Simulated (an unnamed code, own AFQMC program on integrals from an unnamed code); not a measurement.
# VNH2ClO (quartet): AFQMC on the coupled-cluster ladder as a fragment species, def2-SVP

How near does AFQMC come to the top of the ladder for VNH2ClO (quartet)?

The runs use the unnamed code, Gaussian basis, and an in-house AFQMC program on its integrals; all values are calculated; def2-SVP, frozen cores.

To be run: CCSD(T) on UHF; PBE (unrestricted); CCSD(T) on UHF; r2SCAN (unrestricted); PBE0 (unrestricted); B3LYP (unrestricted); wB97M-V (unrestricted); B2PLYP (unrestricted); MP2 on UHF; PBE (unrestricted); r2SCAN (unrestricted); PBE0 (unrestricted); B3LYP (unrestricted); wB97M-V (unrestricted); B2PLYP (unrestricted); Phaseless AFQMC, CISD trial on UHF; Phaseless AFQMC, single-determinant trial on UHF.

3 further runs of the same task are left out: 3 that didn't finish.

### Step 1. The system

The geometry is a PBE0/def2-SVP stationary point (not a proven minimum).

6 atoms, charge 0, spin multiplicity 4.

Atoms are counted from 1 here; the program's logs count them from 0.

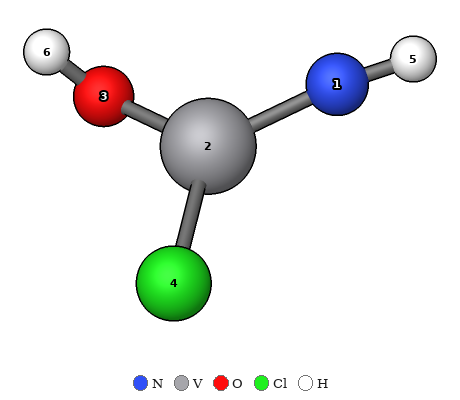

The geometry (nitrogen blue, vanadium grey, oxygen red, chlorine green, hydrogen white); atoms are numbered from 1 in the order of the file.

### Step 2. CCSD(T) on UHF

in.yaml

```yaml
crystal:
  periodic: [false, false, false]
  atoms:
    - {symbol: N, position_ang: [-1.288574, 1.505890, 0.446635]}
    - {symbol: V, position_ang: [-0.545358, 0.148629, -0.508367]}
    - {symbol: O, position_ang: [-0.828940, -1.540642, -0.102211]}
    - {symbol: Cl, position_ang: [0.835969, 0.552706, -2.177182]}
    - {symbol: H, position_ang: [-1.783734, 2.295563, 0.864079]}
    - {symbol: H, position_ang: [-0.254863, -2.127647, 0.404746]}
basis:
  gaussian: {orbitals: def2-SVP}
magnetization: {spin_polarized: true, initial_magnetization: 3}
correlation: {method: ccsd_t, electrons: outside_noble_gas, hamiltonian_folder: ham}
```

Started as:

```
$ dft run in.yaml --threads 1 --pin off --events-out ev --progress --plain --max-ram 16896MiB --backend cuda --devices 0, --max-vram 18GiB
```

What it wrote:

```text
Functional definition: HF
  name "HF"
  cite "Fock, Z. Phys. 61, 126 (1930) doi:10.1007/BF01340294"
  parent pbe
  exchange = exact_x
  correlation = 0
884 factors; integrals over basis functions are off by at most 9.5e-4 eV
mean field evaluation 1: about -41693.8183 eV, gradient 3.8e1 eV
mean field evaluation 2: about -41693.9633 eV, gradient 3.8e1 eV
mean field evaluation 4: about -41701.8513 eV, gradient 5.6e0 eV
mean field evaluation 8: about -41702.5660 eV, gradient 7.4e-1 eV
mean field evaluation 16: about -41702.6492 eV, gradient 6.0e-2 eV
mean field evaluation 32: about -41697.1399 eV, gradient 7.5e0 eV
mean field evaluation 64: about -41702.6238 eV, gradient 2.0e-1 eV
mean field evaluation 96: about -41692.0439 eV, gradient 2.8e1 eV
mean field evaluation 128: about -41702.6498 eV, gradient 1.2e-1 eV
mean field evaluation 160: about -41694.6827 eV, gradient 3.6e1 eV
mean field evaluation 192: about -41697.8488 eV, gradient 2.6e0 eV
mean field evaluation 224: about -41702.6491 eV, gradient 4.5e-2 eV
mean field evaluation 256: about -41697.9419 eV, gradient 1.1e1 eV
mean field evaluation 288: about -41697.8906 eV, gradient 7.4e0 eV
mean field evaluation 320: about -41701.0701 eV, gradient 3.6e0 eV
mean field evaluation 352: about -41702.2721 eV, gradient 3.3e-1 eV
mean field evaluation 384: about -41702.2590 eV, gradient 2.1e-1 eV
mean field evaluation 416: about -41694.6827 eV, gradient 3.6e1 eV
mean field evaluation 448: about -41702.4681 eV, gradient 1.6e-1 eV
mean field evaluation 480: about -41702.6185 eV, gradient 1.6e-1 eV
mean field evaluation 512: about -41702.4518 eV, gradient 2.9e-1 eV
mean field evaluation 544: about -41701.0299 eV, gradient 4.0e-1 eV
mean field evaluation 576: about -41700.9988 eV, gradient 1.5e-1 eV
mean field evaluation 608: about -41700.6376 eV, gradient 3.6e-1 eV
mean field -41702.64989771 eV, -1532.5441166696 hartree, gradient 2.4e-6 eV, S^2 3.763371; 13 other end points of the search recorded, 0 dependent functions left out
determinant -41702.64989771 eV, -1532.5441166696 hartree, with singles and doubles -41718.63161757 eV, -1533.1314340416 hartree
determinant -41702.52679014 eV, -1532.5395925497 hartree, with singles and doubles -41718.36912286 eV, -1533.1217875388 hartree
determinant -41701.05443870 eV, -1532.4854846325 hartree, with singles and doubles -41716.86758446 eV, -1533.0666070204 hartree
determinant -41700.99244737 eV, -1532.4832064928 hartree, with singles and doubles -41716.80984497 eV, -1533.0644851333 hartree
determinant -41702.64989771 eV, -1532.5441166696 hartree, with singles and doubles -41718.66445291 eV, -1533.1326407181 hartree
determinant -41702.52679014 eV, -1532.5395925497 hartree, with singles and doubles -41718.41378042 eV, -1533.1234286740 hartree
16 core orbitals not correlated: weight in the atoms' cores, before any rotation towards them, 0.996 or more for the frozen orbitals, at most 0.004 for the correlated occupied ones
reference -41702.64989771 eV, -1532.5441166696 hartree; 14, 11 occupied and 57, 60 virtual orbitals, 884 factors
second order -14.95444904 eV of doubles, -0.00000000 eV of singles
cycle   1  -16.01455708 eV  change   -1.9e-6 eV  update   7.9e-6
perturbative correction -0.62156726 eV, -0.0228421754 hartree
Total energy: -41719.28602205 eV, -1533.1554829625 hartree
```

Run time: 8.5 s. Hardware: 1 × NVIDIA H100 80GB HBM3 with 1 thread of AMD EPYC 7R13 (Zen 3), shared host; peak host memory 2.2 GiB.

From the report: ⟨S²⟩ of the determinant 3.763 (pure quartet: 3.75); correlation -16.6361 eV; T1 0.039; largest double amplitude 0.03.

This run also writes the integrals to the folder ham.

### Step 3. PBE (unrestricted)

Changes to in.yaml since step 2:

```diff
@@ -12,2 +12,3 @@
 magnetization: {spin_polarized: true, initial_magnetization: 3}
-correlation: {method: ccsd_t, electrons: outside_noble_gas, hamiltonian_folder: ham}
+hamiltonian: {xc: {name: PBE}}
+output: {orbitals: {seedname: orbitals}}
```

Started as:

```
$ dft run in.yaml --threads 1 --pin off --events-out ev --progress --plain --max-ram 5632MiB --backend cpu
```

What it wrote:

```text
Functional definition: PBE
  name "PBE"
  cite "Perdew, Burke & Ernzerhof, Phys. Rev. Lett. 77, 3865 (1996) doi:10.1103/PhysRevLett.77.3865"
  parent pbe
  parameter kappa = 0.804
  parameter beta = 0.06672455060314922
  exchange = pbe_x(kappa = kappa, mu = beta*pi^2/3)
  correlation = pbe_c(beta = beta)
1008 factors; their error is unknown
mean field evaluation 1: about -41730.8199 eV, gradient 6.9e1 eV
mean field evaluation 2: about -41524.9162 eV, gradient 1.7e2 eV
mean field evaluation 4: about -41640.9756 eV, gradient 1.9e2 eV
mean field evaluation 8: about -41755.6651 eV, gradient 1.5e-1 eV
mean field evaluation 16: about -41755.6284 eV, gradient 2.8e-5 eV
mean field evaluation 32: about -41745.3630 eV, gradient 3.1e1 eV
mean field evaluation 64: about -41754.5715 eV, gradient 4.5e-1 eV
mean field -41755.62840311 eV, -1534.4910408327 hartree, gradient 6.9e-6 eV, S^2 3.760496; 10 other end points of the search recorded, 0 dependent functions left out
reference -41755.62848218 eV, -1534.4910437384 hartree; 30, 27 occupied and 57, 60 virtual orbitals, 1008 factors
Total energy: -41755.62848218 eV, -1534.4910437384 hartree
```

Run time: 13 s. Hardware: 1 thread of AMD EPYC 7R13 (Zen 3), shared host; peak memory 2.2 GiB.

From the report: ⟨S²⟩ of the determinant 3.760 (pure quartet: 3.75).

### Step 4. CCSD(T) on UHF

Changes to in.yaml since step 3:

```diff
@@ -10,5 +10,4 @@
 basis:
-  gaussian: {orbitals: def2-SVP}
+  gaussian: {orbitals: def2-TZVPP}
 magnetization: {spin_polarized: true, initial_magnetization: 3}
-hamiltonian: {xc: {name: PBE}}
-output: {orbitals: {seedname: orbitals}}
+correlation: {method: ccsd_t, electrons: outside_noble_gas}
```

Started as:

```
$ dft run in.yaml --threads 1 --pin off --events-out ev --progress --plain --max-ram 16896MiB --backend cuda --devices 0, --max-vram 18GiB
```

What it wrote:

```text
Functional definition: HF
  name "HF"
  cite "Fock, Z. Phys. 61, 126 (1930) doi:10.1007/BF01340294"
  parent pbe
  exchange = exact_x
  correlation = 0
1262 factors; integrals over basis functions are off by at most 6.4e-4 eV
mean field evaluation 1: about -41706.8058 eV, gradient 4.0e1 eV
mean field evaluation 2: about -41706.8131 eV, gradient 4.0e1 eV
mean field evaluation 4: about -41714.2841 eV, gradient 6.2e0 eV
mean field evaluation 8: about -41715.0655 eV, gradient 6.2e-1 eV
mean field evaluation 16: about -41715.1390 eV, gradient 3.5e-2 eV
mean field evaluation 32: about -41711.2158 eV, gradient 8.8e0 eV
mean field evaluation 64: about -41715.1269 eV, gradient 1.3e-1 eV
mean field evaluation 96: about -41715.1390 eV, gradient 1.4e-1 eV
mean field evaluation 128: about -41713.0794 eV, gradient 3.9e0 eV
mean field evaluation 160: about -41715.1380 eV, gradient 3.7e-2 eV
mean field evaluation 192: about -41714.9982 eV, gradient 2.7e-2 eV
mean field evaluation 224: about -41714.8854 eV, gradient 2.3e0 eV
mean field evaluation 256: about -41714.9492 eV, gradient 7.4e-1 eV
mean field evaluation 288: about -41705.5831 eV, gradient 5.3e1 eV
mean field evaluation 320: about -41714.7998 eV, gradient 1.0e0 eV
mean field evaluation 352: about -41713.5300 eV, gradient 2.2e0 eV
mean field evaluation 384: about -41713.1003 eV, gradient 1.5e0 eV
mean field evaluation 416: about -41714.9284 eV, gradient 4.5e-1 eV
mean field -41715.13912644 eV, -1533.0030873598 hartree, gradient 2.9e-6 eV, S^2 3.764681; 13 other end points of the search recorded, 0 dependent functions left out
determinant -41715.13912644 eV, -1533.0030873598 hartree, with singles and doubles -41735.99174122 eV, -1533.7694068185 hartree
determinant -41714.99817355 eV, -1532.9979074368 hartree, with singles and doubles -41735.74330473 eV, -1533.7602769458 hartree
determinant -41714.96418373 eV, -1532.9966583337 hartree, with singles and doubles -41735.59520462 eV, -1533.7548343674 hartree
determinant -41713.54226281 eV, -1532.9444037038 hartree, with singles and doubles -41734.28814881 eV, -1533.7068009524 hartree
determinant -41715.13912644 eV, -1533.0030873598 hartree, with singles and doubles -41735.96716034 eV, -1533.7685034881 hartree
determinant -41714.99817355 eV, -1532.9979074368 hartree, with singles and doubles -41735.71992374 eV, -1533.7594177106 hartree
determinant -41714.96418373 eV, -1532.9966583337 hartree, with singles and doubles -41735.54274418 eV, -1533.7529064816 hartree
16 core orbitals not correlated: weight in the atoms' cores, before any rotation towards them, 0.995 or more for the frozen orbitals, at most 0.004 for the correlated occupied ones
reference -41715.13912644 eV, -1533.0030873598 hartree; 14, 11 occupied and 166, 169 virtual orbitals, 1262 factors
second order -19.83678223 eV of doubles, -0.00000000 eV of singles
cycle   1  -20.82803799 eV  change   -4.1e-6 eV  update   8.4e-6
perturbative correction -1.06492620 eV, -0.0391353161 hartree
Total energy: -41737.03209063 eV, -1533.8076389541 hartree
```

Wall time 30 s (1 × NVIDIA H100 80GB HBM3 with 1 thread of AMD EPYC 7R13 (Zen 3), shared host); peak host memory 2.2 GiB.

From the report: ⟨S²⟩ of the determinant 3.765 (pure quartet: 3.75); correlation -21.8930 eV; T1 0.037; largest double amplitude 0.03.

### Step 5. r2SCAN (unrestricted)

Changes to in.yaml since step 4:

```diff
@@ -10,4 +10,4 @@
 basis:
-  gaussian: {orbitals: def2-TZVPP}
+  gaussian: {orbitals: def2-SVP}
 magnetization: {spin_polarized: true, initial_magnetization: 3}
-correlation: {method: ccsd_t, electrons: outside_noble_gas}
+hamiltonian: {xc: {name: r2SCAN}}
```

Started as:

```
$ dft run in.yaml --threads 1 --pin off --events-out ev --progress --plain --max-ram 5632MiB --backend cpu
```

What it wrote:

```text
Functional definition: r2SCAN
  name "r2SCAN"
  cite "Furness, Kaplan, Ning, Perdew & Sun, J. Phys. Chem. Lett. 11, 8208 (2020) doi:10.1021/acs.jpclett.0c02405"
  cite "Furness, Kaplan, Ning, Perdew & Sun, J. Phys. Chem. Lett. 11, 9248 (2020) doi:10.1021/acs.jpclett.0c03077"
  parent r2scan
  parameter k0 = 0.174
  parameter k1 = 0.065
  parameter a1 = 4.9479
  exchange = r2scan_x(k0 = k0, k1 = k1, a1 = a1)
  correlation = r2scan_c
1008 factors; their error is unknown
mean field evaluation 1: about -41746.1990 eV, gradient 6.3e1 eV
mean field evaluation 2: about -41565.4159 eV, gradient 1.7e2 eV
mean field evaluation 4: about -41730.1142 eV, gradient 1.0e2 eV
mean field evaluation 8: about -41767.6668 eV, gradient 1.0e-1 eV
mean field evaluation 16: about -41767.6303 eV, gradient 2.5e-5 eV
mean field evaluation 32: about -41767.2227 eV, gradient 4.1e0 eV
mean field -41767.63034435 eV, -1534.9321040381 hartree, gradient 9.6e-6 eV, S^2 3.764144; 8 other end points of the search recorded, 0 dependent functions left out
reference -41767.63038151 eV, -1534.9321054037 hartree; 30, 27 occupied and 57, 60 virtual orbitals, 1008 factors
Total energy: -41767.63038151 eV, -1534.9321054037 hartree
```

It took 27 s on 1 thread of AMD EPYC 7R13 (Zen 3), shared host; peak memory 2.2 GiB.

From the report: ⟨S²⟩ of the determinant 3.764 (pure quartet: 3.75).

### Step 6. PBE0 (unrestricted)

Changes to in.yaml since step 5:

```diff
@@ -12,2 +12,3 @@
 magnetization: {spin_polarized: true, initial_magnetization: 3}
-hamiltonian: {xc: {name: r2SCAN}}
+hamiltonian: {xc: {name: PBE0}}
+output: {orbitals: {seedname: orbitals}}
```

Same command.

What it wrote:

```text
Functional definition: PBE0
  name "PBE0"
  cite "Adamo & Barone, J. Chem. Phys. 110, 6158 (1999) doi:10.1063/1.478522"
  cite "Perdew, Burke & Ernzerhof, Phys. Rev. Lett. 77, 3865 (1996) doi:10.1103/PhysRevLett.77.3865"
  parent pbe
  parameter a = 0.25
  parameter kappa = 0.804
  parameter beta = 0.06672455060314922
  exchange = (1 - a)*pbe_x(kappa = kappa, mu = beta*pi^2/3) + a*exact_x
  correlation = pbe_c(beta = beta)
884 factors; integrals over basis functions are off by at most 9.5e-4 eV
mean field evaluation 1: about -41740.2328 eV, gradient 5.7e1 eV
mean field evaluation 2: about -41612.8498 eV, gradient 1.7e2 eV
mean field evaluation 4: about -41754.0157 eV, gradient 2.4e1 eV
mean field evaluation 8: about -41756.6535 eV, gradient 5.3e-1 eV
mean field evaluation 16: about -41756.7853 eV, gradient 3.6e-2 eV
mean field evaluation 32: about -41756.7858 eV, gradient 4.9e-3 eV
mean field evaluation 64: about -41756.7858 eV, gradient 8.0e-5 eV
mean field evaluation 96: about -41756.3278 eV, gradient 3.8e0 eV
mean field -41756.78580089 eV, -1534.5335744167 hartree, gradient 1.1e-5 eV, S^2 3.761895; 6 other end points of the search recorded, 0 dependent functions left out
reference -41756.78586283 eV, -1534.5335766929 hartree; 30, 27 occupied and 57, 60 virtual orbitals, 884 factors
Total energy: -41756.78586283 eV, -1534.5335766929 hartree
```

Run time: 18 s. Hardware: 1 thread of AMD EPYC 7R13 (Zen 3), shared host; peak memory 2.2 GiB.

From the report: ⟨S²⟩ of the determinant 3.762 (pure quartet: 3.75).

### Step 7. B3LYP (unrestricted)

Changes to in.yaml since step 6:

```diff
@@ -12,3 +12,2 @@
 magnetization: {spin_polarized: true, initial_magnetization: 3}
-hamiltonian: {xc: {name: PBE0}}
-output: {orbitals: {seedname: orbitals}}
+hamiltonian: {xc: {name: B3LYP}}
```

The command is unchanged.

What it wrote:

```text
Functional definition: B3LYP
  name "B3LYP"
  cite "Stephens, Devlin, Chabalowski & Frisch, J. Phys. Chem. 98, 11623 (1994) doi:10.1021/j100096a001"
  cite "Becke, Phys. Rev. A 38, 3098 (1988) doi:10.1103/PhysRevA.38.3098"
  cite "Lee, Yang & Parr, Phys. Rev. B 37, 785 (1988) doi:10.1103/PhysRevB.37.785"
  cite "Vosko, Wilk & Nusair, Can. J. Phys. 58, 1200 (1980) doi:10.1139/p80-159"
  parameter a0 = 0.2
  parameter ax = 0.72
  parameter ac = 0.81
  exchange = (1 - a0 - ax)*slater_x + ax*b88_x + a0*exact_x
  correlation = (1 - ac)*vwn_rpa_c + ac*lyp_c
884 factors; integrals over basis functions are off by at most 9.5e-4 eV
mean field evaluation 1: about -41751.9090 eV, gradient 6.2e1 eV
mean field evaluation 2: about -41586.6405 eV, gradient 1.9e2 eV
mean field evaluation 4: about -41764.3888 eV, gradient 4.1e1 eV
mean field evaluation 8: about -41771.2962 eV, gradient 9.9e-1 eV
mean field evaluation 16: about -41771.4040 eV, gradient 3.0e-2 eV
mean field evaluation 32: about -41771.4043 eV, gradient 2.4e-3 eV
mean field evaluation 64: about -41771.3269 eV, gradient 4.9e-1 eV
mean field -41771.40433011 eV, -1535.0707954568 hartree, gradient 1.3e-5 eV, S^2 3.758605; 6 other end points of the search recorded, 0 dependent functions left out
reference -41771.40463536 eV, -1535.0708066744 hartree; 30, 27 occupied and 57, 60 virtual orbitals, 884 factors
Total energy: -41771.40463536 eV, -1535.0708066744 hartree
```

It took 15 s on 1 thread of AMD EPYC 7R13 (Zen 3), shared host; peak memory 2.2 GiB.

From the report: ⟨S²⟩ of the determinant 3.759 (pure quartet: 3.75).

### Step 8. wB97M-V (unrestricted)

Changes to in.yaml since step 7:

```diff
@@ -12,2 +12,3 @@
 magnetization: {spin_polarized: true, initial_magnetization: 3}
-hamiltonian: {xc: {name: B3LYP}}
+hamiltonian: {xc: {name: wB97M-V}}
+output: {orbitals: {seedname: orbitals}}
```

The command is unchanged.

What it wrote:

```text
Functional definition: wB97M-V
  name "wB97M-V"
  cite "Mardirossian & Head-Gordon, J. Chem. Phys. 144, 214110 (2016) doi:10.1063/1.4952647"
  cite "Becke, J. Chem. Phys. 107, 8554 (1997) doi:10.1063/1.475007"
  cite "Vydrov & Van Voorhis, J. Chem. Phys. 133, 244103 (2010) doi:10.1063/1.3521275"
  # Of w^i u^j: cxij and so on, Table III.
  parameter omega = 0.3/bohr
  parameter cx = 0.15
  parameter cx01 = 1.007
  parameter cx10 = 0.259
  parameter css00 = 0.443
  parameter css04 = -1.437
  parameter css10 = -4.535
  parameter css20 = -3.390
  parameter css43 = 4.278
  parameter cos00 = 1.000
  parameter cos10 = 1.358
  parameter cos20 = 2.924
  parameter cos21 = -8.812
  parameter cos60 = -1.390
  parameter cos61 = 9.142
  parameter b = 6.0
  parameter c = 0.01
  gx(w, u) = 1 - cx + cx01*u + cx10*w
  gss(w, u) = css00 + css04*u^4 + css10*w + css20*w^2 + css43*w^4*u^3
  gos(w, u) = cos00 + cos10*w + (cos20 + cos21*u)*w^2 + (cos60 + cos61*u)*w^6
  exchange = spin_sum(e_x_unif_sr(omega)*gx(b97_w, b97_u_x)) + cx*exact_x_sr(omega) + exact_x_lr(omega)
  correlation = spin_sum(e_c_pw_mod_same_spin*gss(b97_w, b97_u_same))
      + integral(e_c_pw_mod_opposite_spin*gos(b97_w_opposite, b97_u_opposite)) + vv10(b, c)
884 factors; integrals over basis functions are off by at most 9.5e-4 eV
181 factors; integrals over basis functions are off by at most 1.2e-4 eV
mean field evaluation 1: about -41759.9731 eV, gradient 3.9e1 eV
mean field evaluation 2: about -41740.2871 eV, gradient 8.8e1 eV
mean field evaluation 4: about -41766.4810 eV, gradient 4.1e0 eV
mean field evaluation 8: about -41766.7167 eV, gradient 8.0e-1 eV
mean field evaluation 16: about -41766.7477 eV, gradient 7.8e-2 eV
mean field evaluation 32: about -41766.7502 eV, gradient 8.0e-3 eV
mean field evaluation 64: about -41766.7502 eV, gradient 4.7e-4 eV
mean field evaluation 96: about -41766.3241 eV, gradient 3.6e0 eV
mean field -41766.75023042 eV, -1534.8997604480 hartree, gradient 6.9e-6 eV, S^2 3.757756; 6 other end points of the search recorded, 0 dependent functions left out
reference -41766.75032792 eV, -1534.8997640308 hartree; 30, 27 occupied and 57, 60 virtual orbitals, 884 factors
Total energy: -41766.75032792 eV, -1534.8997640308 hartree
```

Run time: 70 s. Hardware: 1 thread of AMD EPYC 7R13 (Zen 3), shared host; peak memory 2.2 GiB.

From the report: ⟨S²⟩ of the determinant 3.758 (pure quartet: 3.75).

### Step 9. B2PLYP (unrestricted)

Changes to in.yaml since step 8:

```diff
@@ -12,3 +12,3 @@
 magnetization: {spin_polarized: true, initial_magnetization: 3}
-hamiltonian: {xc: {name: wB97M-V}}
-output: {orbitals: {seedname: orbitals}}
+hamiltonian: {xc: {name: B2PLYP}}
+correlation: {electrons: outside_noble_gas}
```

Launched as before.

What it wrote:

```text
Functional definition: B2PLYP
  name "B2PLYP"
  cite "Grimme, J. Chem. Phys. 124, 034108 (2006) doi:10.1063/1.2148954"
  cite "Becke, Phys. Rev. A 38, 3098 (1988) doi:10.1103/PhysRevA.38.3098"
  cite "Lee, Yang & Parr, Phys. Rev. B 37, 785 (1988) doi:10.1103/PhysRevB.37.785"
  parameter a = 0.53
  parameter c = 0.27
  exchange = (1 - a)*b88_x + a*exact_x
  correlation = (1 - c)*lyp_c + c*(mp2_os + mp2_ss)
884 factors; integrals over basis functions are off by at most 9.5e-4 eV
mean field evaluation 1: about -41741.7384 eV, gradient 4.3e1 eV
mean field evaluation 2: about -41741.8144 eV, gradient 4.3e1 eV
mean field evaluation 4: about -41748.9710 eV, gradient 1.5e1 eV
mean field evaluation 8: about -41750.3090 eV, gradient 5.6e-1 eV
mean field evaluation 16: about -41750.3416 eV, gradient 1.0e-1 eV
mean field evaluation 32: about -41750.3461 eV, gradient 1.1e-2 eV
mean field evaluation 64: about -41750.3462 eV, gradient 5.6e-4 eV
mean field evaluation 96: about -41750.3242 eV, gradient 1.5e0 eV
mean field -41750.34615239 eV, -1534.2969216993 hartree, gradient 2.7e-6 eV, S^2 3.760462; 6 other end points of the search recorded, 0 dependent functions left out
16 core orbitals not correlated: weight in the atoms' cores, before any rotation towards them, 0.996 or more for the frozen orbitals, at most 0.003 for the correlated occupied ones
reference -41750.34634492 eV, -1534.2969287748 hartree; 14, 11 occupied and 57, 60 virtual orbitals, 884 factors
second order -19.80837409 eV of doubles, -0.00000000 eV of singles
Total energy: -41755.69460593 eV, -1534.4934737415 hartree
```

Wall time 24 s (1 thread of AMD EPYC 7R13 (Zen 3), shared host); peak memory 2.2 GiB.

From the report: ⟨S²⟩ of the determinant 3.760 (pure quartet: 3.75).

[end of part 1 of 2]
